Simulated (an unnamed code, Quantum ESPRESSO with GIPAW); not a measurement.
# 19F and 23Na NMR of NaHF2, calculated

The task is to compute the NMR parameters of NaHF2 site by site.

Program: Quantum ESPRESSO with GIPAW 8.0dev (patched build). Level of theory: DFT, PBE, plane-wave PAW (pslibrary 1.0.0 recipes), scalar-relativistic, GIPAW; a patched development version of the program. Results are calculated unless marked as measured.

## Step 1: Set-up

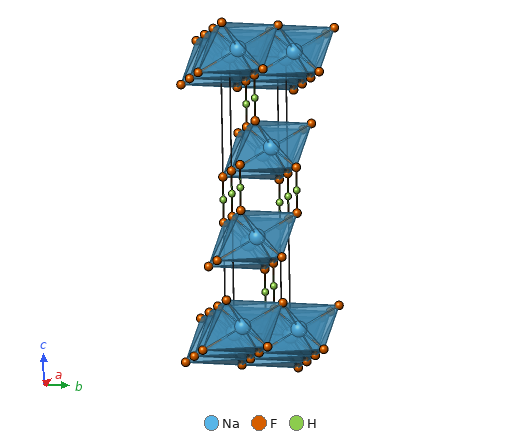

The cell as given, slightly off an axis (sodium blue, fluorine orange, hydrogen green). 2×1×1 cells are drawn. This picture shows the conventional cell, with its axes. Some periodic images of atoms are drawn too.

Coordinates:

```cif
data_structure
_symmetry_space_group_name_H-M 'P 1'
_symmetry_Int_Tables_number 1
_cell_length_a 5.0030
_cell_length_b 5.0030
_cell_length_c 5.0030
_cell_angle_alpha 40.631
_cell_angle_beta 40.631
_cell_angle_gamma 40.631
_cell_volume 47.90
loop_
_atom_site_label
_atom_site_type_symbol
_atom_site_fract_x
_atom_site_fract_y
_atom_site_fract_z
_atom_site_occupancy
Na1 Na 0.00000 0.00000 0.00000 1
F2 F 0.58240 0.58240 0.58240 1
F3 F 0.41760 0.41760 0.41760 1
H4 H 0.50000 0.50000 0.50000 1
```

The cell is an entry of the Crystallography Open Database; it need not be the form that is stable at ambient conditions.

A relaxation of the hydrogen atoms beforehand (unnamed code) moved none by more than 0.003 Å.

## Step 2: The SCF step

GIPAW is a response on top of the ground state, so the wavefunctions come first. Their errors pass straight into the induced current, hence the tight threshold. No empty states are asked for: the response is solved without them. The D3 switch adds an energy alone and leaves the states untouched. The mesh has a spacing of 0.36 Å⁻¹ at most. The PAW files were made with ld1.x from the pslibrary 1.0.0 recipes, with GIPAW reconstruction switched on.

Input file scf.in:

```
&control
  calculation = 'scf'
  prefix = 'x'
  outdir = './tmp/'
  pseudo_dir = './'
/
&system
  ibrav = 0
  nat = 4
  ntyp = 3
  ecutwfc = 75
  ecutrho = 450
  nbnd = 12
  vdw_corr = 'grimme-d3'
  dftd3_version = 4
/
&electrons
  conv_thr = 1.0d-10
  mixing_beta = 0.7
  electron_maxstep = 100
/
ATOMIC_SPECIES
  Na 22.990 Na.pbe-spn-kjpaw_psl.1.0.0-gipaw.UPF
  F 18.998 F.pbe-n-kjpaw_psl.1.0.0-gipaw.UPF
  H 1.008 H.pbe-kjpaw_psl.1.0.0-gipaw.UPF
CELL_PARAMETERS angstrom
  1.73700000 1.00285742 4.58333333
  -1.73700000 1.00285742 4.58333333
  0.00000000 -2.00571484 4.58333333
ATOMIC_POSITIONS crystal
  Na 0.00000000 0.00000000 0.00000000
  F 0.58240000 0.58240000 0.58240000
  F 0.41760000 0.41760000 0.41760000
  H 0.50000000 0.50000000 0.50000000
K_POINTS automatic
  6 6 6 0 0 0
```

On the command line:

```bash
$ mpirun -np 2 pw.x -nk 2 -in scf.in > scf.out
```

Output:

```text
using ibrav=0 with symmetry is DISCOURAGED, use correct ibrav instead

     bravais-lattice index     =            0
     lattice parameter (alat)  =       9.4543  a.u.
     unit-cell volume          =     323.2722 (a.u.)^3
     number of atoms/cell      =            4
     number of atomic types    =            3
     number of electrons       =        24.00
     number of Kohn-Sham states=           12
     kinetic-energy cutoff     =      75.0000  Ry
     charge density cutoff     =     450.0000  Ry
     scf convergence threshold =      1.0E-10
     mixing beta               =       0.7000
     number of iterations used =            8  plain     mixing
     Exchange-correlation= SLA-PW-PBX-PBC
                           (   1   4   3   4   0   0   0)
[...]
Na                9.00    22.99000     Na( 1.00)
     F                 7.00    18.99800     F ( 1.00)
     H                 1.00     1.00800     H ( 1.00)

     12 Sym. Ops., with inversion, found
[...]
DFT-D3 Dispersion Correction (3-body terms):
       Reference C6 values for interpolation:

         atom   Coordination number   C6
         H          0.912             6.05
         H          0.000            15.18
         F          0.000            19.38
         F          0.998            14.27
         Na         0.000          3216.06
         Na         0.968           372.21

       Values used:

         atom   Coordination number  R0_AB[au]  C6      C8
         Na        10.597            3.504    372.21  48432.19
         F          3.779            2.173     14.27    244.15
         F          3.779            2.173     14.27    244.15
         H          1.896            2.062      6.05     73.18

         Molecular C6 ( Ry / a.u.^6 ) =       752.15

     number of k points=    32
[...]
Dense  grid:    52133 G-vectors     FFT dimensions: (  64,  64,  64)

     Smooth grid:    28349 G-vectors     FFT dimensions: (  54,  54,  54)

     Initial potential from superposition of free atoms

     starting charge      23.9937, renormalised to      24.0000
     Starting wfcs are   14 randomized atomic wfcs

     Self-consistent Calculation

     iteration #  1     ecut=    75.00 Ry     beta= 0.70
     Davidson diagonalization with overlap
     ethr =  1.00E-02,  avg # of iterations =  2.0

     total energy              =    -229.33385267 Ry
     estimated scf accuracy    <       0.36455690 Ry

     iteration #  2     ecut=    75.00 Ry     beta= 0.70
     Davidson diagonalization with overlap
     ethr =  1.52E-03,  avg # of iterations =  3.5

     total energy              =    -229.46384477 Ry
     estimated scf accuracy    <       0.30431168 Ry

     iteration #  3     ecut=    75.00 Ry     beta= 0.70
     Davidson diagonalization with overlap
     ethr =  1.27E-03,  avg # of iterations =  2.0

     total energy              =    -229.51568880 Ry
     estimated scf accuracy    <       0.00352224 Ry

[...]
total energy              =    -229.51883116 Ry
[...]
iteration # 10     ecut=    75.00 Ry     beta= 0.70
     Davidson diagonalization with overlap
     ethr =  8.56E-11,  avg # of iterations =  2.0

     total energy              =    -229.51883117 Ry
     estimated scf accuracy    <          1.8E-09 Ry

     iteration # 11     ecut=    75.00 Ry     beta= 0.70
     Davidson diagonalization with overlap
     ethr =  7.44E-12,  avg # of iterations =  2.6

     End of self-consistent calculation
     [one-electron energies left out]

!    total energy              =    -229.51883117 Ry
     total all-electron energy =      -725.962699 Ry
     estimated scf accuracy    <          1.6E-11 Ry

     The total energy is the sum of the following terms:
     one-electron contribution =    -136.53749204 Ry
     hartree contribution      =      79.93700334 Ry
     xc contribution           =     -34.80650474 Ry
     ewald contribution        =    -100.57710293 Ry
     DFT-D3 Dispersion         =      -0.02314654 Ry
     one-center paw contrib.   =     -37.51158825 Ry

     convergence has been achieved in  11 iterations
[...]
JOB DONE.
```

It converged in 11 cycles to an estimated accuracy of 2e-11 Ry, on 32 irreducible k-points.

## Step 3: Magnetic response

The job finds the current that a weak uniform field induces (applied as a long wave, q_gipaw) and the field that this current makes at each nucleus. On atoms with p or d valence electrons much of the paramagnetic part arises close to the nucleus, where the PAW partial waves rebuild the true states. pawproj makes the reconstruction use the PAW data sets' own projectors.

Input file nmr.in:

```
&inputgipaw
  job = 'nmr'
  prefix = 'x'
  tmp_dir = './tmp/'
  restart_mode = 'from_scratch'
  verbosity = 'low'
  q_gipaw = 0.01
  spline_ps = .true.
  conv_threshold = 1.0d-14
  use_nmr_macroscopic_shape = .true.
  pawproj(1) = .true.
  pawproj(2) = .true.
  pawproj(3) = .true.
/
```

On the command line:

```bash
$ mpirun -np 2 gipaw.x -nk 2 -in nmr.in > nmr.out
```

Output:

```text
[banner, memory and clock lines left out]
[a note of our patched build left out]

     Parallelizing q-star over 1 images

     IMPORTANT: XC functional enforced from input :
     Exchange-correlation= PBE
                           (   1   4   3   4   0   0   0)
     Any further DFT definition will be discarded
     Please, verify this is what you really want
[...]
projs nearly linearly dependent: l=0  n1,n2= 1, 2  s=  0.99968852
[...]
WARNING: some symmetry operations do not permute x, y and z, so the susceptibility and the shape term are
     wrong: all shieldings move alike (in wurtzite BN nosym gave 13 and 6 ppm more at 3 and 6 points an axis).
     Run pw.x with nosym, and raise the mesh until the susceptibility stays

     alpha_pv=     93.1293 eV

     spline_ps is .false., expect some extrapolation errors

     q-space interpolation up to    90.00 Rydberg

     GIPAW job: nmr
     NMR macroscopic correction: yes
             0.6667          0.0000          0.0000
             0.0000          0.6667          0.0000
             0.0000          0.0000          0.6667
[...]
Computing the magnetic susceptibility     isolve=0    ethr=  0.1000E-13
     Starting from scratch
     k-point #    1 of    16      pool #  1
[...]
End of magnetic susceptibility calculation

     f-sum rule (1st term):
           -18.5779          0.0000          0.0000
            -0.0000        -18.5779          0.0000
            -0.0000         -0.0000        -18.6273

     f-sum rule (2nd term):
            -1.1662          0.0000          0.0000
             0.0000         -1.1662          0.0000
             0.0000          0.0000         -1.1169

     f-sum rule (should be   -19.7427):
           -19.7441          0.0000          0.0000
            -0.0000        -19.7441          0.0000
            -0.0000         -0.0000        -19.7442

[... susceptibilities left out ...]
     Contributions to the NMR chemical shifts: -------------------------------

     Macroscopic shape contribution in ppm:                    5.77
             5.8627         -0.0000          0.0000
             0.0000          5.8627          0.0000
             0.0000          0.0000          5.5871

     Core contribution in ppm:

     Atom  1  Na  pos: (  0.000000  0.000000  0.000000)  core sigma:         377.27
     Atom  2  F   pos: (  0.000000  0.000000  1.600645)  core sigma:         306.42
     Atom  3  F   pos: (  0.000000  0.000000  1.147715)  core sigma:         306.42
     Atom  4  H   pos: (  0.000000  0.000000  1.374180)  core sigma:           0.00

     Bare contribution in ppm:

     Atom  1  Na  pos: (  0.000000  0.000000  0.000000)  bare sigma:         126.72
[...]
Atom  2  F   pos: (  0.000000  0.000000  1.600645)  bare sigma:         103.42
[...]
Atom  3  F   pos: (  0.000000  0.000000  1.147715)  bare sigma:         103.42
[...]
Atom  4  H   pos: (  0.000000  0.000000  1.374180)  bare sigma:           6.69
[...]
Diamagnetic contribution in ppm:

     Atom  1  Na  pos: (  0.000000  0.000000  0.000000)  dia sigma:         108.51
[...]
Atom  2  F   pos: (  0.000000  0.000000  1.600645)  dia sigma:          43.22
[...]
Atom  3  F   pos: (  0.000000  0.000000  1.147715)  dia sigma:          43.22
[...]
Atom  4  H   pos: (  0.000000  0.000000  1.374180)  dia sigma:           0.74
[...]
Paramagnetic contribution in ppm:

     Atom  1  Na  pos: (  0.000000  0.000000  0.000000)  para sigma:         608.44
[...]
Atom  2  F   pos: (  0.000000  0.000000  1.600645)  para sigma:         206.33
[...]
Atom  3  F   pos: (  0.000000  0.000000  1.147715)  para sigma:         206.33
[...]
Atom  4  H   pos: (  0.000000  0.000000  1.374180)  para sigma:           0.00
[...]
Paramagnetic US occ-occ contribution in ppm:

     Atom  1  Na  pos: (  0.000000  0.000000  0.000000)  para_oo sigma:          -2.66
[...]
Atom  2  F   pos: (  0.000000  0.000000  1.600645)  para_oo sigma:          -1.28
[...]
Atom  3  F   pos: (  0.000000  0.000000  1.147715)  para_oo sigma:          -1.28
[...]
Atom  4  H   pos: (  0.000000  0.000000  1.374180)  para_oo sigma:           0.00
[...]
Paramagnetic US L_R Q_R contribution in ppm:

     Atom  1  Na  pos: (  0.000000  0.000000  0.000000)  para_lq sigma:        -668.07
[...]
Atom  2  F   pos: (  0.000000  0.000000  1.600645)  para_lq sigma:        -302.15
[...]
Atom  3  F   pos: (  0.000000  0.000000  1.147715)  para_lq sigma:        -302.15
[...]
Atom  4  H   pos: (  0.000000  0.000000  1.374180)  para_lq sigma:           0.00
[...]
Total NMR chemical shifts in ppm: ---------------------------------------
     (adopting the Simpson convention for anisotropy and asymmetry)-----------

     Atom  1  Na  pos: (  0.000000  0.000000  0.000000)  Total sigma:         555.97
           559.3837         -0.0000         -0.0000
             0.0000        559.3837         -0.0000
            -0.0000         -0.0000        549.1488

     Na      1    anisotropy:    -10.23    eta:    0.0000
[...]
Atom  2  F   pos: (  0.000000  0.000000  1.600645)  Total sigma:         361.72
           322.5168         -0.0000         -0.0000
             0.0000        322.5168         -0.0000
            -0.0000         -0.0000        440.1361

     F       2    anisotropy:    117.62    eta:    0.0000
[...]
Atom  3  F   pos: (  0.000000  0.000000  1.147715)  Total sigma:         361.72
[... its tensor is left out ...]
     Atom  4  H   pos: (  0.000000  0.000000  1.374180)  Total sigma:          13.20
            -3.4705          0.0000          0.0000
             0.0000         -3.4705         -0.0000
             0.0000         -0.0000         46.5440

     H       4    anisotropy:     50.01    eta:    0.0000
[...]
```

The f-sum rule is met to 0.0015 of 19.7 (0.008 %). Converged shieldings require that this miss be small, but a small miss does not prove them. gipaw.x warns that with these symmetry operations the susceptibility and the shape term are unreliable; the other terms are not touched.

From the symmetric part of each tensor, with principal values σ11 ≤ σ22 ≤ σ33: σ_iso is their mean, the span is σ33 − σ11 and the skew 3(σ_iso − σ22)/span. (gipaw.x prints an anisotropy in another convention.)

```csv
site,atom no.,atoms in cell,σ_iso (ppm),span (ppm),skew
Na,1,1,550.2,10.0,-1.00
F,2,2,356.0,117.9,1.00
H,4,1,7.43,50.29,1.00
```

The printed totals hold a macroscopic shape term of 5.8 ppm, which is taken off the shieldings here and below (some reference lines add a sphere's term back, as they say). It is the term of a spherical sample, from the valence susceptibility, a rough estimate, since the susceptibility converges slowly and lacks part of the PAW terms, above all in hexagonal and trigonal cells. Differences within the crystal don't depend on it, but shieldings of different compounds can't be compared to better than a few ppm without it.

An axis of order three or more runs through Na, F and H, so two principal values coincide and the skew is ±1. In this run the largest span is that of F (site symmetry 3m), with principal values 316.7, 316.7 and 434.5 ppm. On F the most shielded direction lies along its short bond to H: a field along the bond can't mix the bonding orbital with those across it, so the paramagnetic term is smallest there.

## Step 4: Electric field gradients

23Na and 2H have a quadrupole moment, which couples to the field gradient and broadens the lines. The gradient is a property of the ground-state density and needs no response; it is taken from a second code that counts the whole PAW charge. C_Q = eQV_zz/h, with Q = 0.104 barn for 23Na, 0.00285783 barn for 2H.

This step: DFT, PBE, plane-wave PAW, default files (PAW set soft_2), scalar-relativistic, field gradients (unnamed code), on the same atoms.

Input file input.yaml:

```yaml
crystal:
  lattice:
    - [1.737, 1.0028574176, 4.5833333333]
    - [-1.737, 1.0028574176, 4.5833333333]
    - [0.0, -2.0057148352, 4.5833333333]
  atoms:
    - { symbol: Na, position: [0.0, 0.0, 0.0] }
    - { symbol: F, position: [0.5824, 0.5824, 0.5824] }
    - { symbol: F, position: [0.4176, 0.4176, 0.4176] }
    - { symbol: H, position: [0.5, 0.5, 0.5] }
kpoints:
  mp_grid: { grid: [6, 6, 6] }
scf:
  occupations: { method: fixed }
hamiltonian:
  xc: pbe
output:
  forces: false
  stress: false
  efg: { quadrupole_moments_barn: { Na: 0.104, H: 0.00285783 } }
  write_density: true
  write_potential: true
  elf: true
  volumetric_format: npy
```

On the command line:

```bash
$ dft run input.yaml --threads 2 --pin off --max-ram 4096MiB --backend cpu --events-out ev --progress --plain --runs-dir out
```

Output:

```text
[... set-up, SCF cycles and energies left out ...]
--- PAW observables at the nuclei: V_zz in 10²¹ V/m², potentials from the cell's mean, atoms counted from 1 ---
  atom   1  Na V_zz =    +0.471252   η = 0.0000   by run symmetry: allowed   C_q = +1.1851 MHz
  atom   2  F  V_zz =   +10.008080   η = 0.0000   by run symmetry: allowed
  atom   3  F  V_zz =   +10.008080   η = 0.0000   by run symmetry: allowed
  atom   4  H  V_zz =    +1.052656   η = 0.0000   by run symmetry: allowed   C_q = +0.0727 MHz
--- Band table (eV; the first three rows and the last of 32) ---
  k-point 0: bands = ["-48.2737", "-22.2345", "-21.1365", "-20.1657", "-20.1657", "-19.9535", "-6.6859", "-2.2272", "-2.2272", "-1.9391", "-1.9391", "-1.8617", "5.2498", "11.5538", "12.7503", "15.9833"]
  k-point 1: bands = ["-48.2726", "-22.2388", "-21.0889", "-20.1701", "-20.1492", "-20.0028", "-6.6026", "-2.5395", "-2.2676", "-2.0758", "-1.9622", "-1.8431", "5.9685", "11.7317", "13.0837", "15.0163"]
  k-point 2: bands = ["-48.2705", "-22.2473", "-20.9770", "-20.1787", "-20.1475", "-20.0865", "-6.4293", "-3.0825", "-2.3479", "-2.2025", "-2.0081", "-1.9513", "7.6790", "11.6812", "13.0703", "13.8181"]
  k-point 31: bands = ["-48.2737", "-22.2176", "-21.0548", "-20.1657", "-20.1657", "-20.0960", "-6.1017", "-2.7842", "-2.4317", "-2.4317", "-1.7146", "-1.7146", "7.0070", "8.1073", "14.7933", "17.5338"]

[the lines on potentials at the nuclei are left out]
```

Wall time 1.1 s (2 threads); peak memory 0.38 GiB; 1.9 s of CPU time.

The same from gipaw.x, job efg, which warns that it leaves out the neighbours' augmentation charge. V_zz in 10²¹ V/m²:

```csv
site,unnamed code,gipaw.x,"η_Q, first","η_Q, second"
Na,0.471,0.102,0.00,0.00
F,10.008,10.189,0.00,0.00
H,1.053,5.133,0.00,0.00
```

Among gradients over 0.05 the ratio is farthest from one on H, by 388 %; the first column is used below.

Among nuclei of half-integer spin the second-order effect is largest for 23Na on Na (spin 3/2, C_Q 1.19 MHz): at 9.4 T it moves the centre of gravity of the MAS line by -3.1 ppm from δ_iso, and by a quarter of that at twice the field, by δ_Q = −(3/40)(C_Q/ν0)²(1 + η²/3)[I(I+1) − 3/4]/[I²(2I−1)²] × 10⁶ ppm with ν0 = 105.9 MHz.

## Step 5: NMR parameters by site

Covalently bonded atoms count as neighbours within 1.18 times the sum of their radii. Otherwise a cation's neighbours lie within 1.2 times its shortest bond (1.3 for large cations, each anion's radius taken off where they differ), and an anion's are the cations that count it.

```csv
site,atom no.,atoms in cell,surroundings,bonds (Å),σ_iso (ppm),C_Q (MHz),η_Q
Na,1,1,NaF6,2.316,550.2,1.19,0.00
F,2,2,bound to H and 3 Na,1.13 to 2.32,356.0,-,-
H,4,1,centred between two F,1.133,7.43,0.073,0.00
```

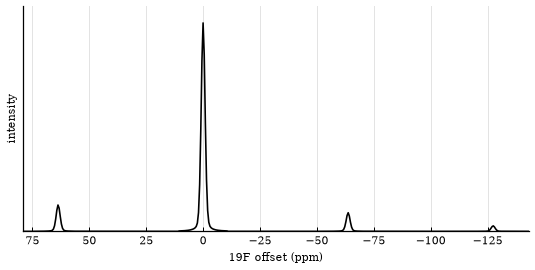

Simulated spectrum: 19F MAS at 60 kHz, 23.5 T (941.8 MHz), lines broadened by 2 ppm; the axis counts ppm from the isotropic position of F, as −Δσ; rigid lattice, with dipolar and J couplings left out. Lines over 1.5 % of the strongest (ppm: area): 63.7: 0.13, 0.0: 1.00, -63.7: 0.09, -127.4: 0.03. Spinning sidebands lie 63.7 ppm apart.

## Step 6: Outcome

| Property | Result |
| --- | --- |
| 19F shielding without shape term | 356.0 ppm |
| 23Na shielding without shape term | 550.2 ppm |
| 23Na size of C_Q | 1.19 MHz |
| 1H shielding without shape term | 7.43 ppm |
| 2H size of C_Q | 0.073 MHz |

What this shows: 19F has one site (bound to H and 3 Na), with isotropic shielding 356.0 ppm (shape term left out). A shift needs a reference, δ = σ_ref − σ, fixed on measured compounds; for 19F of this kind at this level too few were at hand, or they scattered too widely about a line, so none is given. No sound run at another cutoff or mesh is at hand, so convergence rests on the f-sum rule and on experience with these files. Hydrogen's values are less sure: spans of ¹H carry errors of some ppm on PAW files, the bulk susceptibility matters on its narrow scale, and it is treated as a fixed classical nucleus at 0 K. This build of gipaw.x prints that it is not audited and that its numbers are no references by themselves. It also reports spline_ps as false although the input sets it; why was not traced. 1 further run of this session failed or came with warnings and is not shown (1 stopped by an error).

[Banner, clock, file and message-heading lines were taken out of the pw.x and gipaw.x logs.]

[Logs are printed without paths, hosts, clocks, repeated set-up lines and the standing remarks that a program may print on its own settings, such as how far it seeks lower states.]

[Hosts, paths, dates, database ids (printed as entryN), source tags and the programs' standing remarks are cut or masked in the printed files.]

[Where no reference line passes its bar on scatter, no shift is given, so a measured shift of this compound may stand uncompared.]
